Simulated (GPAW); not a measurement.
# Angle-resolved view of monolayer P, strain -2 %, part 2 of 2

How far below the vacuum do the levels of monolayer P, strain -2 % lie, and where along the normal do they sit?

GPAW 26.7.0; DFT, PBEsol, PAW datasets of GPAW, plane waves, scalar-relativistic.

So far: Starting point; Relaxation.

**3. Layer-resolved bands, DOS and potential**

The main run: bands along the zone's path, the DOS and the planar potential.

run.py

```python
import json
import numpy as np
from ase import Atoms
from ase.parallel import paropen
from gpaw import GPAW, PW, FermiDirac, Mixer, MixerDif, setup_paths

setup_paths.insert(0, '.')
atoms = Atoms(['P', 'P', 'P', 'P'],
              cell=[[4.291714, 0.0, 0.0], [0.0, 3.250072, 0.0], [0.0, 0.0, 17.130768]],
              scaled_positions=[[0.423923, -0.0, 0.562403], [0.076077, 0.5, 0.562403], [0.923923, 0.5, 0.437597], [0.576077, 0.0, 0.437597]],
              pbc=(True, True, True))
params = dict(mode=PW(420),
              xc='PBEsol',
              kpts={'size': (6, 8, 1), 'gamma': True},
              occupations=FermiDirac(0.02),
              nbands=-8,
              maxiter=200,
              txt='gs.txt',
              mixer=Mixer(0.05, 8, 80))
atoms.calc = calc = GPAW(**params)
atoms.get_potential_energy()
ef = calc.get_fermi_level()
nk, ns = len(calc.get_ibz_k_points()), calc.get_number_of_spins()
out = dict(free=atoms.get_potential_energy(force_consistent=True), ef=ef, nel=calc.get_number_of_electrons(), cell=atoms.cell[:], frac=atoms.get_scaled_positions(wrap=False),
           eig=[[calc.get_eigenvalues(k, s) for k in range(nk)] for s in range(ns)], forces=atoms.get_forces(apply_constraint=False))
out['v'] = calc.get_electrostatic_potential().mean(axis=(0, 1))
out['site_potential'] = calc.get_atomic_electrostatic_potentials()
dos = calc.dos(shift_fermi_level=False)
e = ef + np.arange(-30, 12, 0.05)
out['e'], out['dos'] = e - ef, dos.raw_dos(e, width=0.12)
kpts = [[0.5, 0.0, 0.0], [0.45, 0.0, 0.0], [0.4, 0.0, 0.0], [0.35, 0.0, 0.0], ..., [0.5, 0.035714, 0.0]]  # list cut here
bands = calc.fixed_density(kpts=kpts, symmetry='off', txt='bands.txt', convergence={'bands': -2})
out['band_e'] = [[bands.get_eigenvalues(k, s) for k in range(len(kpts))] for s in range(ns)]
bands.write('bands.gpw', mode='all')
with paropen('out.json', 'w') as f:
    json.dump(out, f, default=lambda a: a.tolist())
```

The run is started by

```console
> gpaw-setup -f PBEsol P > setup.log
> OMP_NUM_THREADS=1 mpirun -n 2 gpaw python run.py > run.log
```

Numbers of over 12 decimals in the logs are rounded to 6 here.

The log of the run:

```text
__  _  _
 | _ |_)|_||  |
 |__||  | ||/\| - 26.7.0

units:  Angstrom and eV
cores:  2
OpenMP: True

Versions:

Paths:
        _gpaw.cpython-312-x86_64-linux-gnu.so

Git-hashes:

OMP_NUM_THREADS: 1

Environment variables:
  GPAW_CPUPY:          False
  GPAW_DEBUG:          False
  GPAW_MPI_BACKEND:    cgpaw
  GPAW_MPI_OPTIONS:    None
  GPAW_NO_C_EXTENSION: False
  GPAW_NO_GPU_MPI:     False
  GPAW_TRACE:          False
  GPAW_USE_GPUS:       False

Input parameters:
  mode=PW(ecut=420.0),
  kpts=MonkhorstPack(size=(6, 8, 1), gamma=True),
  maxiter=200,
  mixer=Pulay(name='pulay', nmaxold=8, beta=0.05, weight=80, sigma=0.015, g_ss=None),
  nbands=-8,
  occupations=Occupations(name='fermi-dirac', width=0.02, fixmagmom=False),
  xc=XC(name='PBEsol')

Diagonalizing LCAO Hamiltonian
Converting LCAO to pw mode
   .----------.
  /|          |
 * |          |
 | |          |
 | |          |
 | |          |
 | |          |
 | |          |
 | |          |
 | |          |
 | P          |
 | |  P       |
 | |          |
 | |        P |
 | |   P      |
 | |          |
 | |          |
 | |          |
 | |          |
 | |          |
 | |          |
 | .----------.
 |/          /
 *----------*

Atoms  # Å, Bohr magnetons
|   | symbol |        x |        y |        z |    initial magnetic moments |
|---|--------|----------|----------|----------|-----------------------------|
| 0 |      P | 1.819356 | 0.000000 | 9.634395 | ( 0.0000,  0.0000,  0.0000) |
| 1 |      P | 0.326501 | 1.625036 | 9.634395 | ( 0.0000,  0.0000,  0.0000) |
| 2 |      P | 3.965213 | 1.625036 | 7.496373 | ( 0.0000,  0.0000,  0.0000) |
| 3 |      P | 2.472358 | 0.000000 | 7.496373 | ( 0.0000,  0.0000,  0.0000) |

Unit cell  # Å
| periodic |        x |        y |         z |   lengths |    angles |
|----------|----------|----------|-----------|-----------|-----------|
|      yes | 4.291714 | 0.000000 |  0.000000 |  4.291714 | 90.000000 |
|      yes | 0.000000 | 3.250072 |  0.000000 |  3.250072 | 90.000000 |
|      yes | 0.000000 | 0.000000 | 17.130768 | 17.130768 | 90.000000 |

Number of symmetries: 4
Symmetry operations  # r_c * U_cc + t_c -> r_c
|   | kind |            matrix            |
|---|------|------------------------------|
| 0 |  E   |  1, 0, 0,  0, 1, 0,  0, 0, 1 |
| 1 |  σ   |  1, 0, 0,  0,-1, 0,  0, 0, 1 |
| 2 |  C2  | -1, 0, 0,  0, 1, 0,  0, 0,-1 |
| 3 |  i   | -1, 0, 0,  0,-1, 0,  0, 0,-1 |

BZ-sampling:
  Number of BZ points: 48
  Number of IBZ points: 20

  Monkhorst-Pack size: [6, 8, 1]
  Monkhorst-Pack shift: [0.083333, 0.0625, 0.0]

K-points  # in reciprocal-cell coordinates
|     |                                coordinates |     weight |
|-----|--------------------------------------------|------------|
|   0 | (  0.00000000,   0.00000000,   0.00000000) | 0.02083333 |
|   1 | (  0.00000000,   0.12500000,   0.00000000) | 0.04166667 |
|   2 | (  0.00000000,   0.25000000,   0.00000000) | 0.04166667 |
|   3 | (  0.00000000,   0.37500000,   0.00000000) | 0.04166667 |
|   4 | (  0.00000000,   0.50000000,   0.00000000) | 0.02083333 |
|   5 | (  0.16666667,   0.00000000,   0.00000000) | 0.04166667 |
|   6 | (  0.16666667,   0.12500000,   0.00000000) | 0.08333333 |
|   7 | (  0.16666667,   0.25000000,   0.00000000) | 0.08333333 |
|   8 | (  0.16666667,   0.37500000,   0.00000000) | 0.08333333 |
|   9 | (  0.16666667,   0.50000000,   0.00000000) | 0.04166667 |
| ... |                                            |            |
|  19 | (  0.50000000,   0.50000000,   0.00000000) | 0.02083333 |

Plane wave coefficients: 4722
Cutoff: 420.0 eV

Spin-components: 1 (collinear spins)
Bands:           18
Projectors:      20
Spin-degeneracy: 2
Datatype:        complex128

  Storage: CPU
  Wave functions: 26_732_160 bytes (13_366_080 per core)
  Projectors: 26_732_160 bytes (13_366_080 per core)

Parallelization:
  kpt:    2
  domain: 1
  band:   1

Density:
  Valence electrons: 20.0
  Components: 1
  Grid points: [21 16 81]
  Charge: 0.0  # |e|

Potential:
  Grid points: [21 16 81]

species:
  P:
    name:    Phosphorus
    Z:       15.0
    valence: 5
    core:    10
    charge:  0.0  # [|e|]
    compensation charges:
      type: gauss
      rc: 0.30  # [Å]
      lmax: 2
    cutoffs:
      filter: 1.69  # [Å]
      core: 1.81  # [Å]
    projectors
    | kind |    occ | energy [eV] | rcut [Å] |
    |------|--------|-------------|----------|
    |   3s |  2.000 |     -13.916 |    0.953 |
    |   3p |  3.000 |      -5.479 |    0.953 |
    |    s |        |      13.296 |    0.953 |
    |    p |        |      21.732 |    0.953 |
    |    d |        |       0.000 |    0.953 |

    Using partial waves for P as LCAO basis

Reference energy: -37147.566971  # eV

eigensolver:
  PPCG
  Converge bands: occupied
  niter=2

density mixing:
  Pulay-Mixer
  Linear mixing parameters: 0.05
  Old densities: 8
  Fourier metric: weight=80, sigma=0.015

occupation numbers:
  Fermi-Dirac:
    width: 0.0200  # eV

poisson solver:
  ecut: 3360.0  # eV

xc functional:
  name: PBEsol with 2 nearest neighbor stencil

Initialization done in: 1.905 s

convergence criteria:
- Maximum [total energy] change in last 3 cyles: 0.0005 eV / valence electron
- Maximum integral of absolute [dens]ity change: 0.0001 electrons / valence electron
- Maximum integral of absolute [eigenst]ate change: 4e-08 eV^2 / valence electron
maximum number of iterations: 200

SCF iterations
|iter     |     time |      energy | eigst |  dens |
|---------|----------|-------------|-------|-------|
|iter:   1|          |  -22.777756 | +0.22 |       |
|iter:   2|          |  -22.820426 | -1.35 | -1.00 |
|iter:   3|          |  -22.668554 | -2.28 | -1.04 |
|iter:   4|          |  -22.661473 | -2.82 | -1.43 |
|iter:   5|          |  -22.656245 | -2.96 | -1.74 |
|iter:   6|          |  -22.655918c| -3.75 | -2.08 |
|iter:   7|          |  -22.654720c| -3.89 | -2.27 |
|iter:   8|          |  -22.654748c| -5.14 | -2.80 |
|iter:   9|          |  -22.654723c| -5.15 | -2.77 |
|iter:  10|          |  -22.654634c| -5.03 | -2.93 |
|iter:  11|          |  -22.654632c| -6.37 | -3.60 |
|iter:  12|          |  -22.654632c| -6.88 | -3.82 |
|iter:  13|          |  -22.654632c| -7.61c| -4.50c|

Converged in 13 steps
SCF loop duration: 16.930 s (1.302 s/step)
Energy contributions relative to reference atoms: (reference = -37147.566971)

Energy contributions:
  Kinetic:          27.384921
  Coulomb:         -25.581636
  Zero:             -0.093190
  External:          0.000000
  Xc:              -24.364727
  Entropy:          -0.000000
  Spinorbit:         0.000000
  ----------------------------
  Free energy:     -22.654632
  Extrapolated:    -22.654632

dipole moment: (0.000006, -17.618998, 0.000024)  # |e|*Ang

Fermi level: -1.094
Eigenvalues  # (at kpt = [0.000, 0.000, 0.000])
| band index |      eig [eV] | occ [0-2] |
|------------|---------------|-----------|
|          0 |       -16.824 |     2.000 |
|        ... |               |           |
|          2 |       -10.222 |     2.000 |
|          3 |        -7.365 |     2.000 |
|          4 |        -6.377 |     2.000 |
|          5 |        -5.707 |     2.000 |
|          6 |        -4.815 |     2.000 |
|          7 |        -3.546 |     2.000 |
|          8 |        -3.015 |     2.000 |
|          9 |        -1.318 |     2.000 |
|         10 |        -0.877 |     0.000 |
|         11 |         0.209 |     0.000 |
|         12 |         1.552 |     0.000 |
|         13 |         2.392 |     0.000 |
|         14 |         2.952 |     0.000 |
|         15 |         3.024 |     0.000 |
|         16 |         4.096 |     0.000 |
|         17 |         4.612 |     0.000 |

Gap: 0.441 eV
Transition (v -> c):
  (s=0, k=0, n=9, [0.00, 0.00, 0.00]) -> (s=0, k=0, n=10, [0.00, 0.00, 0.00])
No difference between direct/indirect transitions

Forces  # eV/Ang
|        x |       y |        z |
|----------|---------|----------|
| -0.01288 | 0.00000 |  0.00224 |  # P    0
|  0.01289 | 0.00000 |  0.00225 |  # P    1
| -0.01289 | 0.00000 | -0.00225 |  # P    2
|  0.01288 | 0.00000 | -0.00224 |  # P    3

Force computation time: 0.166  # s
```

It took 58 s on 2 MPI ranks of Intel Xeon at 2.80GHz (Skylake/Cascade Lake), shared host.

Numbers from this step:

| Property | Result |
| --- | --- |
| Fermi energy | -1.094 eV |
| gap on the k-mesh | 0.4410 eV |
| ionisation potential, upper face | 4.793 eV |
| upper vacuum level less the lowest empty level (Kohn–Sham affinity) | 4.353 eV |
| ionisation potential, lower face | 4.793 eV |

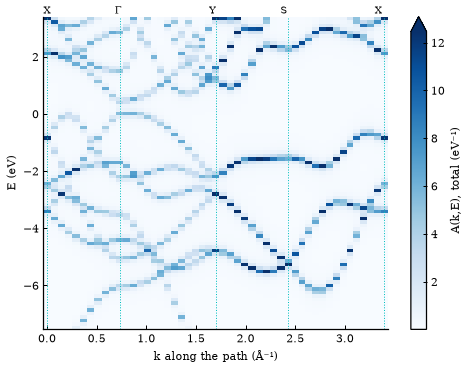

A(k,E), total over k along the path and E. Zero: valence-band maximum.

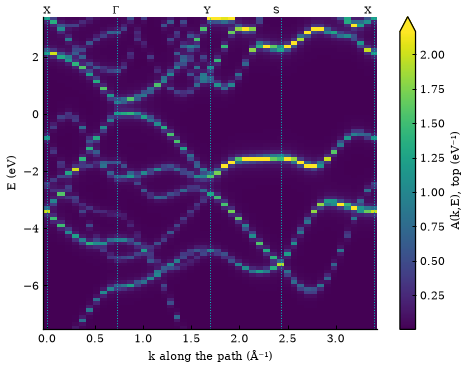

A(k,E), top over k along the path and E. Zero: valence-band maximum.

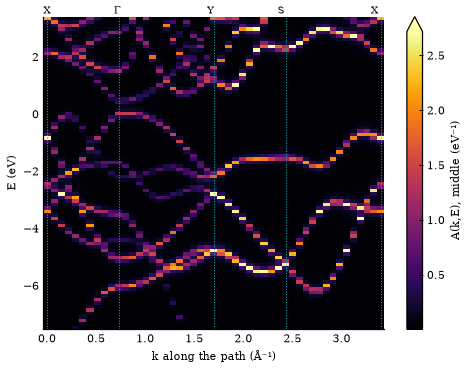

A(k,E), middle over k along the path and E. Zero: valence-band maximum.

Peaks of A(k,E) at the labelled points: for each region the eleven nearest the zero at most, each over 6 % of that point's highest, and the highest may be left out; weight and spread sum the levels within three half widths or 0.3 eV, so near peaks share levels. Peaks of the spectral function, the first 40 of 67 rows:

```csv
point,weight on,E (eV),A (1/eV),weight near the peak,rms spread of levels (eV)
X,total,-3.38,12.48,2,0
X,total,-2.5,12.53,2,0
X,total,-0.84,12.29,2,0
X,total,2.16,12.46,2,0
X,total,3.36,13.65,4,0.079
X,top,-3.38,2.916,0.468,0
X,top,-2.5,0.77,0.122,0
X,top,-0.84,1.137,0.185,0
X,top,2.16,1.997,0.321,0
X,top,3.36,1.296,0.61,0.07
X,middle,-3.38,2.942,0.471,0
X,middle,-2.5,2.581,0.412,0
X,middle,-0.84,3.896,0.635,0
X,middle,2.16,1.703,0.273,0
X,middle,3.36,2.411,0.637,0.079
Γ,total,-4.4,6.338,1,0
Γ,total,-3.5,6.411,1,0
Γ,total,-2.24,6.312,1,0
Γ,total,-1.7,6.441,1,0
Γ,total,0,6.428,1,0
Γ,total,0.44,6.449,1,0
Γ,total,1.52,6.382,1,0
Γ,total,2.86,6.327,1,0
Γ,top,-4.4,0.945,0.15,0
Γ,top,-3.5,0.336,0.052,0
Γ,top,-2.24,1.04,0.166,0
Γ,top,-1.7,0.554,0.085,0
Γ,top,0,1.418,0.22,0
Γ,top,0.44,1.67,0.26,0
Γ,top,1.52,0.695,0.108,0
Γ,top,2.86,0.68,0.107,0
Γ,middle,-5.06,1.928,0.303,0
Γ,middle,-4.4,0.407,0.062,0
Γ,middle,-3.5,1.637,0.256,0
Γ,middle,-2.24,0.524,0.082,0
Γ,middle,-1.7,0.669,0.104,0
Γ,middle,0,1.607,0.252,0
Γ,middle,0.44,0.899,0.138,0
Γ,middle,1.52,1.498,0.235,0
Γ,middle,2.86,0.976,0.154,0
```

From the valence-band maximum. Planar mean, electrostatic potential against z:

```csv
z (Å),"planar mean, electrostatic potential (eV)"
0,4.79
1,4.79
2,4.79
3,4.79
4,4.79
5,4.76
6,4.10
7,-7.89
8,-8.53
9,-5.12
10,-12.3
11,3.76
12,4.75
13,4.79
14,4.79
15,4.79
16,4.79
17,4.79
```

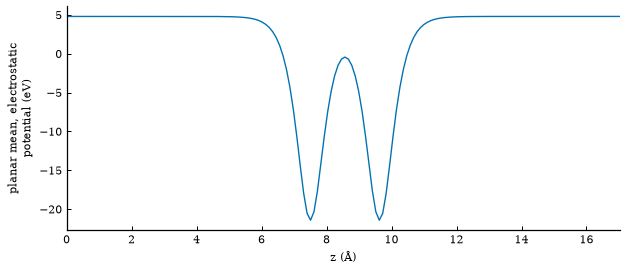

Planar mean, electrostatic potential, plotted against z.

The DOS has structure finer than the step of the table below, so its rows give means over 1 eV, whole bins alone (the curve runs from -16.8 to 4.52 eV). Peaks (eV: height): -5.2: 3.43, -3.5: 4.05, -2.2: 3.18, -1.7: 4.02, 2.5: 4.31, 3.0: 4.37, 4.4: 5.03.

Table of DOS by E, zero at the valence-band maximum; means over each step:

```csv
E (eV),DOS (states/eV/cell)
-16,0.0305
-15,0.797
-14,0.743
-13,1.28
-12,0.937
-11,0.417
-10,0.979
-9,1.42
-8,0.745
-7,0.351
-6,1.45
-5,2.17
-4,1.87
-3,2.23
-2,2.55
-1,1.73
0,0.335
1,1.10
2,2.50
3,3.18
4,2.78
```

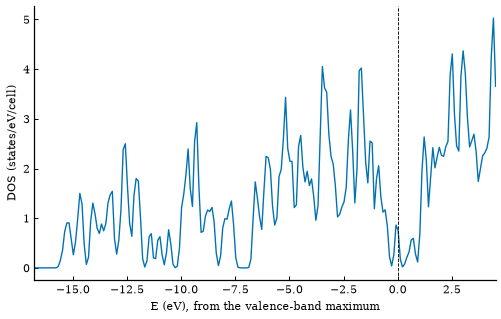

DOS, plotted against E.

Electrostatic potential energy averaged over the atom's compensation charge by atom:

```csv
atom,electrostatic potential energy averaged over the atom's compensation charge (eV)
P1,-116
P2,-116
P3,-116
P4,-116
```

States with weight above 0.08 nearest the zero at X of the zone, within the window kept, -7.7 to 3.5 eV (levels that the program groups as degenerate share a row):

```csv
E (eV),"weight, total","weight, top","weight, middle"
-3.38,2.00,0.47,0.47
-2.49,2.00,0.12,0.41
-0.83,2.00,0.18,0.64
2.16,2.00,0.32,0.27
3.35,2.00,0.16,0.36
```

States with weight above 0.08 nearest the zero at Γ of the zone, within the window kept, -7.7 to 3.5 eV (levels that the program groups as degenerate share a row):

```csv
E (eV),"weight, total","weight, top","weight, middle"
-6.05,1.00,0.19,0.32
-5.06,1.00,0.09,0.30
-4.39,1.00,0.15,0.06
-3.50,1.00,0.05,0.26
-2.23,1.00,0.17,0.08
-1.70,1.00,0.09,0.10
0.00,1.00,0.22,0.25
0.44,1.00,0.26,0.14
1.53,1.00,0.11,0.23
2.87,1.00,0.11,0.15
```

States with weight above 0.08 nearest the zero at Y of the zone, within the window kept, -7.7 to 3.5 eV (levels that the program groups as degenerate share a row):

```csv
E (eV),"weight, total","weight, top","weight, middle"
-4.79,2.00,0.15,0.71
-2.81,2.00,0.20,0.43
-2.15,2.00,0.42,0.47
1.20,2.00,0.23,0.36
1.59,2.00,0.23,0.31
3.33,2.00,0.50,0.28
```

States with weight above 0.08 nearest the zero at S of the zone, within the window kept, -7.7 to 3.5 eV (levels that the program groups as degenerate share a row):

```csv
E (eV),"weight, total","weight, top","weight, middle"
-5.23,2.00,0.23,0.39
-5.22,2.00,0.21,0.43
-1.52,2.00,0.48,0.34
2.29,2.00,0.46,0.51
```

The largest force component on a free atom is 0.013 eV/Å, so the atoms are at rest for these settings too.

**4. Results**

| Quantity | Value |
| --- | --- |
| ionisation potential | 4.79 eV |
| electron affinity (Kohn–Sham) | 4.35 eV |

The valence top of monolayer P, strain -2 % lies 4.79 eV below the vacuum and the lowest empty level 4.35 eV. The gap on the path is nearly direct (the least direct gap, at Γ, is within 0.03 eV). The strain counts from the parent's lattice, not from this functional's own. The affinity uses the Kohn–Sham gap, which is too small, so the true affinity is lower and the true ionisation potential usually higher.

[Logs are printed without paths, hosts, clocks, repeated set-up lines and the standing remarks that a program may print on its own settings, such as how far it seeks lower states.]

[Hosts, paths, dates, database ids (printed as entryN), source tags and the programs' standing remarks are cut or masked in the printed files.]

[Maps of the electrostatic potential energy from the unnamed code leave out the sawtooth potential of an applied field or a dipole correction, so their vacuum need not be flat; work functions include it.]
